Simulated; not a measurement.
# Relaxation around Sb on the O site in MgO

Sb on the O site in MgO, a crystal with space group Fm3̄m: neutral, in a supercell of 54 atoms whose total spin moment was set to 1 μB. The atoms were relaxed with r²SCAN.

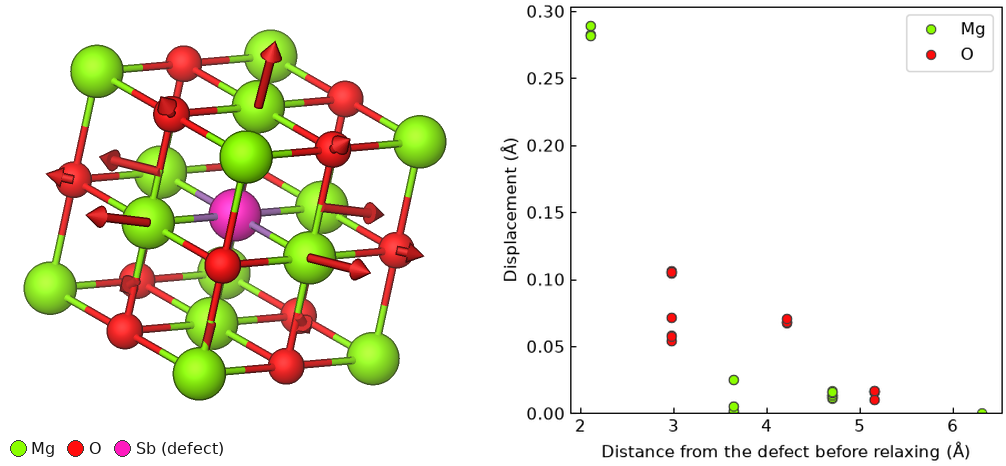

Left: the surroundings of the defect before relaxing, with arrows 5 times as long as the displacements. Right: how far each other atom moves.

The nearest neighbours of the Sb atom are six Mg. Their distance from it grows from 2.10 to 2.38 Å on average. The largest displacement of another atom is 0.29 Å; beyond 4.5 Å, half the shortest distance between a defect and its periodic image, no atom moves by more than 0.02 Å.

The run (relaxation of atoms, r2SCAN, spin-polarised, Mg27SbO26, 54 atoms, k-mesh 1×1×1, cutoff 500 eV) took 7.2 min on 4 threads of Arm Neoverse V1, shared host.
